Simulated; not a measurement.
## Electronic structure of BN in real space

```
CELL_PARAMETERS angstrom
3.75845 2.16994 -0.47739
1.25282 -2.16994 0.00000
-0.93887 -0.54206 -3.13643
ATOMIC_POSITIONS crystal
B 0.00031 0.00000 0.00092
B 0.50031 0.50000 0.00092
N 0.16726 0.50000 0.00179
N 0.66726 0.00000 0.00179
```

Space group Cm; a structure from a database of computed crystals, not necessarily the ambient phase; changed on purpose from its base cell (engineering shear strain xz +0.0000, engineering shear strain yz +0.2200); PAW files of the earlier set (soft_1).

Computed with an electronic-structure code, DFT PBE+D3(BJ), scalar-relativistic, plane waves, PAW.

The density is the valence pseudo-density of a PAW calculation; it isn't the true density close to the nuclei.

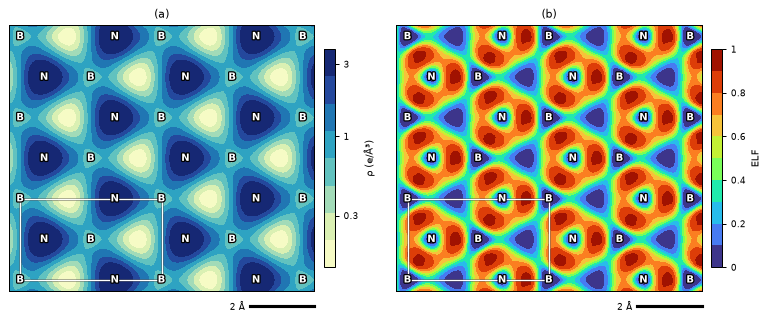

Figure 1. (a) valence pseudo-density; (b) ELF on the (001) plane of the conventional cell.

Read the bonding off the picture.

Answer.
- The plane passes through B and N nuclei.
- B–N (1.45 Å): the density is about 1.8 e/Å³ at the midpoint; the ELF peaks at about 0.95 between the atoms (a polar covalent bond).
- Between the atoms the lowest density in this plane is 0.14 e/Å³.

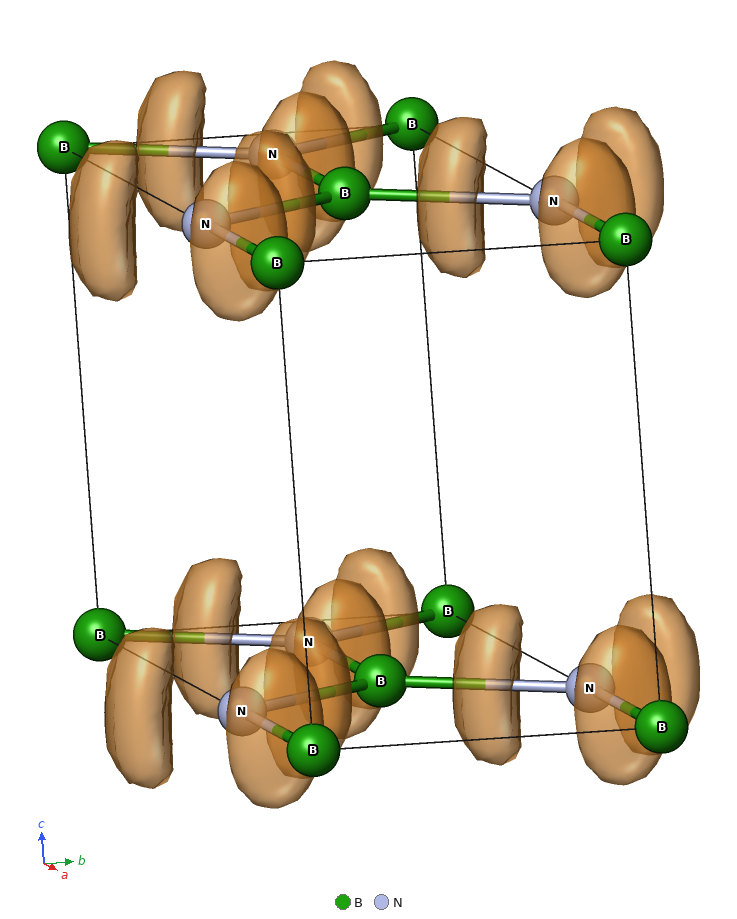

Figure 2. Isosurface of the electron localisation function at 0.85 (orange), seen slightly off an axis. Core shells and regions of very low density are left out. Sticks mark near contacts.

Where are the electrons localised?

Answer. The surface consists of six regions between bonded B–N atoms (shared pairs), counted in one cell of 4 atoms. Any copies at cell faces, edges or corners count once.

Metal or insulator at this level of theory?

Answer. It is gapped, with a Kohn–Sham gap of 3.3 eV on the k-point mesh, an upper bound to the gap of this method.

The PBE+D3(BJ) single point behind this (2 atoms in its input) took 12 s of wall time on one thread of Intel Xeon Platinum 8375C (Ice Lake), with a peak memory of 0.46 GiB. Command: `dft run input.yaml --threads 1 --pin off --max-ram 2048MiB --backend cpu --events-out ev --progress --plain --runs-dir out`. The host was shared, and the program was a development build.
